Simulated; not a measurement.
# Preparing SiC (P6_3mc) as a host crystal, part 3 of 3

Aim: the runs on the perfect crystal SiC (P6_3mc) that a defect calculation needs first.

Plane-wave PAW DFT, r2SCAN; relaxation of the host's cell and atoms (the session's first sound run).

So far. Step 3 (Dielectric tensors of the host): The principal values of the electronic dielectric tensor are 7.09, 7.09 and 7.40. The principal values of the static dielectric tensor are 10.40, 10.40 and 11.11.

## 7. Defect free supercell relaxed from displaced atoms

This step: plane-wave PAW DFT, r2SCAN; relaxation of the defect-free supercell from random displacements, a test of the host's stability.

pristine.rattled/input.yaml

```yaml
crystal:
  lattice:
    - [9.2328025236, 5.3305610224, 0.0]
    - [-9.2328025236, 5.3305610224, 0.0]
    - [0.0, 0.0, 10.0764523318]
  atoms:
    - { symbol: Si, position: [0.0, 0.0, 0.4998480213] }
    - { symbol: Si, position: [0.1666666666, 0.3333333334, 0.4998480213] }
    - { symbol: Si, position: [0.3333333334, 0.1666666666, 0.4998480213] }
    - { symbol: Si, position: [0.0, 0.3333333334, 0.2499134614] }
    - { symbol: Si, position: [0.1666666666, 0.1666666667, 0.2499134614] }
    - { symbol: Si, position: [0.3333333334, 0.0, 0.2499134614] }
    - { symbol: Si, position: [0.0, 0.1666666666, 0.7499140031] }
    - { symbol: Si, position: [0.1666666666, 0.0, 0.7499140031] }
    - { symbol: Si, position: [0.3333333334, 0.3333333333, 0.7499140031] }
    - { symbol: Si, position: [0.0, 0.0, 0.9998483928] }
    - { symbol: Si, position: [0.1666666666, 0.3333333334, 0.9998483928] }
    - { symbol: Si, position: [0.3333333334, 0.1666666666, 0.9998483928] }
    - { symbol: C, position: [0.0, 0.0, 0.18727964] }
    - { symbol: C, position: [0.1666666666, 0.3333333334, 0.18727964] }
    - { symbol: C, position: [0.3333333334, 0.1666666666, 0.18727964] }
    - { symbol: C, position: [0.0, 0.0, 0.6872828579] }
    - { symbol: C, position: [0.1666666666, 0.3333333334, 0.6872828579] }
    - { symbol: C, position: [0.3333333334, 0.1666666666, 0.6872828579] }
    - { symbol: C, position: [0.0, 0.3333333334, 0.4379478862] }
    - { symbol: C, position: [0.1666666666, 0.1666666667, 0.4379478862] }
    - { symbol: C, position: [0.3333333334, 0.0, 0.4379478862] }
    - { symbol: C, position: [0.0, 0.1666666666, 0.9379457373] }
    - { symbol: C, position: [0.1666666666, 0.0, 0.9379457373] }
    - { symbol: C, position: [0.3333333334, 0.3333333333, 0.9379457373] }
    - { symbol: Si, position: [0.0, 0.5, 0.4998480213] }
    - { symbol: Si, position: [0.1666666666, 0.8333333333, 0.4998480213] }
    - { symbol: Si, position: [0.3333333334, 0.6666666666, 0.4998480213] }
    - { symbol: Si, position: [0.0, 0.8333333333, 0.2499134614] }
    - { symbol: Si, position: [0.1666666666, 0.6666666667, 0.2499134614] }
    - { symbol: Si, position: [0.3333333334, 0.5, 0.2499134614] }
[... 60 atom lines left out ...]
    - { symbol: C, position: [0.5, 0.8333333333, 0.4379478862] }
    - { symbol: C, position: [0.6666666666, 0.6666666667, 0.4379478862] }
    - { symbol: C, position: [0.8333333333, 0.5, 0.4379478862] }
    - { symbol: C, position: [0.5, 0.6666666666, 0.9379457373] }
    - { symbol: C, position: [0.6666666666, 0.5, 0.9379457373] }
    - { symbol: C, position: [0.8333333333, 0.8333333333, 0.9379457373] }
basis:
  ecutwfc: 500
  xc_grid: 2
hamiltonian:
  xc: r2scan
kpoints:
  mp_grid: { grid: [1, 1, 1] }
scf:
  occupations: { method: fermi_dirac, width: 0.01 }
  max_iter: 80
output:
  forces: true
relax:
  f_tol: 0.01
  max_steps: 120
  random_displacement: { amplitude: 0.08, seed: 583 }
checkpoint:
  write: "../pristine.rattled.run"
  compress: false
  write_wavefunctions: false
  write_every: 100000
```

Command:

```console
$ dft run input.yaml --threads 4 --pin off --max-ram 9420MiB --backend cpu --events-out ev --progress --plain --runs-dir out
```

Numbers of over 12 decimals in the logs are rounded to 6 here.

Output:

```text
[...]
Crystal: 96 atoms, lattice volume = 991.846 Å³
Basis set: ecut = 500 eV, 25243 PW (Γ), exchange–correlation on 160×160×150 points (8 copies of the dense FFT grid, shifted against one another)
Bands: 288, of which v1, the nominal top of the filled ones, is band 192 counted from 1 (191 counted from 0)
Symmetry: 1 space group operations
k-points: 1
[...]
SCF iter   1: F=—  HF=-42773.200850 eV  |F-HF|=—  |Δ(HF+E_count)|=         —  Δρ=6.17e-3  dr2=3.06e-1  dr2_τ=9.63e0  ethr=1.77e-3  ⟨swp⟩=6.0  Hψ=1338  notcnv=0  defer=46
[...]
SCF iter   7: F=-42775.335939 eV  HF=-42775.335939 eV  |F-HF|=2.17e-8  |Δ(HF+E_count)|=   1.10e-6  Δρ=3.07e-6  dr2=1.04e-7  dr2_τ=1.09e-8  ethr=6.51e-10  ⟨swp⟩=4.0  Hψ=753  notcnv=0
SCF 1 converged in 7 iterations: F = -42775.335939 eV  dr2 = 1.04e-7
[...]
relax step   1: F+E_penalty+E_count = -42775.33593919 eV  Δ(F+E_penalty+E_count) = +0.000e0 eV  max|allowed force component| = 3.352e0 eV/Å  Δτ_max = 0.0000 Å  (7 SCF iters, dr2 threshold 2.50e-6 eV, accepted)
[...]
relax step   2: F+E_penalty+E_count = -42781.01190064 eV  Δ(F+E_penalty+E_count) = -5.676e0 eV  max|allowed force component| = 2.071e0 eV/Å  Δτ_max = 0.1017 Å  (6 SCF iters, dr2 threshold 1.00e-4 eV, accepted)
relax step   3: F+E_penalty+E_count = -42783.15813308 eV  Δ(F+E_penalty+E_count) = -2.146e0 eV  max|allowed force component| = 3.192e-2 eV/Å  Δτ_max = 0.0722 Å  (6 SCF iters, dr2 threshold 1.00e-4 eV, accepted)
relax step   4: F+E_penalty+E_count = -42783.15813319 eV  Δ(F+E_penalty+E_count) = -1.032e-7 eV  max|allowed force component| = 3.188e-2 eV/Å  Δτ_max = 0.0000 Å  (3 SCF iters, accepted)
SCF iter   1: F=—  HF=-42783.158674 eV  |F-HF|=—  |Δ(HF+E_count)|=         —  Δρ=2.36e-4  dr2=6.00e-4  dr2_τ=5.78e-4  ethr=2.60e-6  ⟨swp⟩=3.0  Hψ=433  notcnv=0  defer=24
[...]
SCF iter   5: F=-42783.158957 eV  HF=-42783.158957 eV  |F-HF|=1.13e-9  |Δ(HF+E_count)|=   8.50e-8  Δρ=8.01e-7  dr2=6.11e-9  dr2_τ=1.02e-9  ethr=2.60e-11  ⟨swp⟩=4.0  Hψ=723  notcnv=0
SCF 5 converged in 5 iterations: F = -42783.158957 eV  dr2 = 6.11e-9
relax step   5: F+E_penalty+E_count = -42783.15895695 eV  Δ(F+E_penalty+E_count) = -8.238e-4 eV  max|allowed force component| = 6.282e-4 eV/Å  Δτ_max = 0.0024 Å  (5 SCF iters, accepted)
[...]
SCF iter   2: F=-42783.158957 eV  HF=-42783.158957 eV  |F-HF|=6.26e-10  |Δ(HF+E_count)|=  2.47e-10  Δρ=3.73e-7  dr2=1.10e-9  dr2_τ=7.49e-11  ethr=1.59e-12  ⟨swp⟩=3.0  Hψ=574  notcnv=0
SCF 6 converged in 2 iterations: F = -42783.158957 eV  dr2 = 1.10e-9
SCF converged after 2 iterations
Free energy (F): -42783.158957 eV
[...]
Internal energy: -42783.158957 eV  (E = F + TS)
E sigma→0 (E₀):  -42783.158957 eV
Fermi energy:    10.751412 eV
[...]
--- Forces (eV/Å), atoms counted from 1 ---
  atom   1  Si    -0.00037859    -0.00022498     0.00027435
  atom   2  Si    -0.00024622    -0.00013252    -0.00004081
  atom   3  Si    -0.00014057     0.00045245     0.00042030
  atom   4  Si     0.00006431     0.00024525     0.00027494
  atom   5  Si     0.00004609    -0.00022337    -0.00001402
  atom   6  Si    -0.00005695    -0.00034852    -0.00001673
  atom   7  Si    -0.00009159    -0.00011726     0.00039107
  atom   8  Si     0.00015168     0.00025490     0.00003099
  atom   9  Si     0.00017869    -0.00033092     0.00015643
  atom  10  Si    -0.00009264     0.00009790    -0.00015872
  atom  11  Si     0.00010424    -0.00013461    -0.00046444
  atom  12  Si    -0.00000853    -0.00027064    -0.00043578
  atom  13  C     -0.00025207     0.00026720     0.00020207
  atom  14  C     -0.00009392     0.00005840     0.00003796
  atom  15  C     -0.00003563    -0.00006457    -0.00039500
  atom  16  C     -0.00009305    -0.00002784    -0.00005397
  atom  17  C      0.00020520     0.00009512     0.00012101
  atom  18  C      0.00009839     0.00016854    -0.00011209
  atom  19  C     -0.00014748    -0.00042203     0.00038340
  atom  20  C     -0.00010993    -0.00029157    -0.00046092
  atom  21  C     -0.00003118     0.00002495    -0.00017977
  atom  22  C     -0.00016839     0.00006779    -0.00040744
  atom  23  C      0.00000587     0.00016949     0.00031266
  atom  24  C      0.00009566     0.00007749    -0.00002545
  atom  25  Si    -0.00044721     0.00044205     0.00006122
  atom  26  Si     0.00005289    -0.00017454     0.00038670
  atom  27  Si    -0.00016103     0.00018495     0.00024852
  atom  28  Si    -0.00011173     0.00030837    -0.00003557
  atom  29  Si     0.00025212     0.00016396     0.00025670
  atom  30  Si    -0.00003109     0.00019225    -0.00016409
  atom  31  Si     0.00014379    -0.00012298     0.00011439
  atom  32  Si     0.00000579    -0.00017007     0.00013132
  atom  33  Si     0.00004292     0.00013164    -0.00025548
  atom  34  Si     0.00014998     0.00030890    -0.00018006
  atom  35  Si     0.00034489    -0.00021374    -0.00000070
  atom  36  Si    -0.00027518    -0.00032425    -0.00003386
  atom  37  C     -0.00021644    -0.00008701    -0.00004185
  atom  38  C     -0.00014330     0.00011300    -0.00045541
  atom  39  C      0.00018820    -0.00006801     0.00030259
  atom  40  C      0.00003084    -0.00014376    -0.00065996
[...]
atom  85  C     -0.00024399    -0.00000668     0.00011230
  atom  86  C      0.00037172    -0.00008436    -0.00049445
  atom  87  C      0.00002361     0.00008940    -0.00012851
  atom  88  C      0.00028220     0.00010793     0.00007633
  atom  89  C      0.00009849    -0.00036565     0.00021116
  atom  90  C     -0.00014563     0.00016700     0.00012707
  atom  91  C     -0.00028355    -0.00010403    -0.00037325
  atom  92  C      0.00033696    -0.00000791    -0.00006905
  atom  93  C     -0.00004458    -0.00022355    -0.00003115
  atom  94  C      0.00004066    -0.00004970    -0.00001566
  atom  95  C      0.00015135     0.00020651    -0.00026599
  atom  96  C     -0.00004827    -0.00015298     0.00001675
  max |Σ_I F_I| component: 3.41e-3 eV/Å
--- Relaxed structure (5 steps of the walk, 5 accepted, 0 SCFs on fresh bases) ---
  F+E_penalty+E_count = -42783.15895695 eV   max|allowed force component| = 6.282e-4 eV/Å
  atoms:
    - { symbol: Si, position: [0.000511, 0.000297, 0.500339] }
    - { symbol: Si, position: [0.167177, 0.333632, 0.500341] }
    - { symbol: Si, position: [0.333842, 0.166964, 0.500341] }
    - { symbol: Si, position: [0.000507, 0.333631, 0.249996] }
    - { symbol: Si, position: [0.167174, 0.166965, 0.249999] }
    - { symbol: Si, position: [0.333841, 0.000299, 0.250000] }
    - { symbol: Si, position: [0.000509, 0.166967, 0.749997] }
    - { symbol: Si, position: [0.167173, 0.000300, 0.749998] }
    - { symbol: Si, position: [0.333841, 0.333635, 0.749998] }
    - { symbol: Si, position: [0.000506, 0.000298, 1.000342] }
    - { symbol: Si, position: [0.167172, 0.333633, 1.000343] }
    - { symbol: Si, position: [0.333838, 0.166967, 1.000344] }
    - { symbol: C, position: [0.000506, 0.000295, 0.187366] }
    - { symbol: C, position: [0.167174, 0.333631, 0.187366] }
    - { symbol: C, position: [0.333841, 0.166965, 0.187369] }
    - { symbol: C, position: [0.000508, 0.000299, 0.687364] }
    - { symbol: C, position: [0.167174, 0.333634, 0.687364] }
    - { symbol: C, position: [0.333840, 0.166967, 0.687366] }
    - { symbol: C, position: [0.000511, 0.333633, 0.438252] }
    - { symbol: C, position: [0.167177, 0.166966, 0.438257] }
    - { symbol: C, position: [0.333841, 0.000298, 0.438256] }
    - { symbol: C, position: [0.000506, 0.166965, 0.938257] }
    - { symbol: C, position: [0.167172, 0.000299, 0.938254] }
    - { symbol: C, position: [0.333838, 0.333633, 0.938256] }
    - { symbol: Si, position: [0.000508, 0.500296, 0.500342] }
    - { symbol: Si, position: [0.167175, 0.833631, 0.500340] }
    - { symbol: Si, position: [0.333842, 0.666964, 0.500341] }
    - { symbol: Si, position: [0.000504, 0.833628, 0.249999] }
    - { symbol: Si, position: [0.167172, 0.666964, 0.249997] }
    - { symbol: Si, position: [0.333840, 0.500298, 0.249999] }
    - { symbol: Si, position: [0.000507, 0.666968, 0.749998] }
    - { symbol: Si, position: [0.167175, 0.500301, 0.749998] }
    - { symbol: Si, position: [0.333840, 0.833634, 0.750002] }
    - { symbol: Si, position: [0.000504, 0.500299, 1.000340] }
    - { symbol: Si, position: [0.167171, 0.833634, 1.000343] }
    - { symbol: Si, position: [0.333840, 0.666966, 1.000342] }
    - { symbol: C, position: [0.000507, 0.500297, 0.187364] }
    - { symbol: C, position: [0.167173, 0.833631, 0.187369] }
    - { symbol: C, position: [0.333840, 0.666966, 0.187365] }
    - { symbol: C, position: [0.000507, 0.500300, 0.687368] }
    - { symbol: C, position: [0.167175, 0.833634, 0.687366] }
    - { symbol: C, position: [0.333842, 0.666969, 0.687367] }
    - { symbol: C, position: [0.000506, 0.833626, 0.438254] }
    - { symbol: C, position: [0.167175, 0.666964, 0.438255] }
    - { symbol: C, position: [0.333842, 0.500298, 0.438254] }
    - { symbol: C, position: [0.000503, 0.666967, 0.938255] }
    - { symbol: C, position: [0.167171, 0.500299, 0.938254] }
    - { symbol: C, position: [0.333839, 0.833633, 0.938259] }
    - { symbol: Si, position: [0.500509, 0.000300, 0.500341] }
    - { symbol: Si, position: [0.667177, 0.333632, 0.500345] }
    - { symbol: Si, position: [0.833844, 0.166966, 0.500341] }
    - { symbol: Si, position: [0.500508, 0.333630, 0.249998] }
    - { symbol: Si, position: [0.667174, 0.166966, 0.249999] }
    - { symbol: Si, position: [0.833841, 0.000300, 0.249998] }
    - { symbol: Si, position: [0.500507, 0.166966, 0.750001] }
    - { symbol: Si, position: [0.667174, 0.000303, 0.749999] }
    - { symbol: Si, position: [0.833840, 0.333633, 0.749999] }
    - { symbol: Si, position: [0.500505, 0.000300, 1.000344] }
    - { symbol: Si, position: [0.667171, 0.333632, 1.000343] }
    - { symbol: Si, position: [0.833839, 0.166967, 1.000342] }
    - { symbol: C, position: [0.500506, 0.000299, 0.187369] }
    - { symbol: C, position: [0.667174, 0.333631, 0.187365] }
    - { symbol: C, position: [0.833841, 0.166966, 0.187365] }
    - { symbol: C, position: [0.500506, 0.000301, 0.687366] }
    - { symbol: C, position: [0.667172, 0.333632, 0.687369] }
    - { symbol: C, position: [0.833842, 0.166967, 0.687366] }
    - { symbol: C, position: [0.500511, 0.333633, 0.438255] }
    - { symbol: C, position: [0.667177, 0.166965, 0.438254] }
    - { symbol: C, position: [0.833843, 0.000299, 0.438255] }
    - { symbol: C, position: [0.500502, 0.166966, 0.938256] }
    - { symbol: C, position: [0.667171, 0.000300, 0.938257] }
    - { symbol: C, position: [0.833839, 0.333633, 0.938253] }
    - { symbol: Si, position: [0.500509, 0.500300, 0.500342] }
    - { symbol: Si, position: [0.667177, 0.833636, 0.500342] }
    - { symbol: Si, position: [0.833837, 0.666963, 0.500342] }
    - { symbol: Si, position: [0.500506, 0.833634, 0.250000] }
    - { symbol: Si, position: [0.667172, 0.666964, 0.250000] }
    - { symbol: Si, position: [0.833840, 0.500295, 0.249998] }
    - { symbol: Si, position: [0.500507, 0.666967, 0.750000] }
    - { symbol: Si, position: [0.667173, 0.500300, 0.750002] }
    - { symbol: Si, position: [0.833842, 0.833635, 0.750000] }
    - { symbol: Si, position: [0.500504, 0.500299, 1.000344] }
    - { symbol: Si, position: [0.667172, 0.833632, 1.000343] }
    - { symbol: Si, position: [0.833836, 0.666965, 1.000344] }
    - { symbol: C, position: [0.500506, 0.500297, 0.187366] }
    - { symbol: C, position: [0.667173, 0.833633, 0.187369] }
    - { symbol: C, position: [0.833838, 0.666963, 0.187368] }
    - { symbol: C, position: [0.500506, 0.500301, 0.687366] }
    - { symbol: C, position: [0.667176, 0.833637, 0.687366] }
    - { symbol: C, position: [0.833839, 0.666965, 0.687366] }
    - { symbol: C, position: [0.500509, 0.833632, 0.438257] }
    - { symbol: C, position: [0.667173, 0.666968, 0.438256] }
    - { symbol: C, position: [0.833842, 0.500298, 0.438256] }
    - { symbol: C, position: [0.500506, 0.666966, 0.938256] }
    - { symbol: C, position: [0.667170, 0.500298, 0.938258] }
    - { symbol: C, position: [0.833839, 0.833633, 0.938256] }
```

Elapsed: 51 s, on 4 threads of Arm Neoverse V1, shared host; peak memory 1.5 GiB.

Relaxation path:

```
step  energy less that of the first step (eV)  largest force component (eV/Å)
   1                                   0.0000                          3.3522
   2                                  -5.6760                          2.0707
   3                                  -7.8222                          0.0319
   4                                  -7.8222                          0.0319
   5                                  -7.8230                          0.0006
```

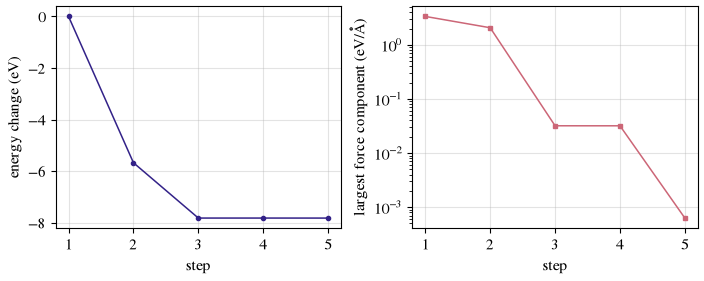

Energy and largest force along the relaxation.

The relaxation ends 81 meV an atom lower than the displaced start, with a largest force component of 6.3e-4 eV/Å.

## 8. What came out

- primitive cell vectors, lengths: 3.078, 3.078, 10.076 Å
- electronic dielectric constant: principal values (7.09, 7.09, 7.40)
- static dielectric constant: principal values (10.40, 10.40, 11.11)
- gap on the k-mesh of the response run (PBEsol): 2.23 eV
- supercell relaxed in its symmetry less the displaced and relaxed one: 0.000 eV
- energy an atom at the zone centre alone less that on the dense mesh: 0.009 eV

Step 7: The energy fell by 7.823 eV from the randomly displaced start; the atoms end within 0.005 Å of the sites as typed, once the mean shift is taken out. The displaced cell ends within 0.01 eV of the symmetric one relaxed in its symmetry, so no lower structure shows in this supercell. The k-mesh can miss the band edges, so this gap is an upper bound at this level. All at zero temperature.

[Logs are printed without paths, hosts, clocks, repeated set-up lines and the standing remarks that a program may print on its own settings, such as how far it seeks lower states.]

[Hosts, paths, dates, database ids (printed as entryN), source tags and the programs' standing remarks are cut or masked in the printed files.]

[Runs of the host that timed out are not shown.]

[For some hosts the program warned that the k-mesh of the response run may be too coarse for force constants and the static dielectric constant; such warnings are not always shown.]
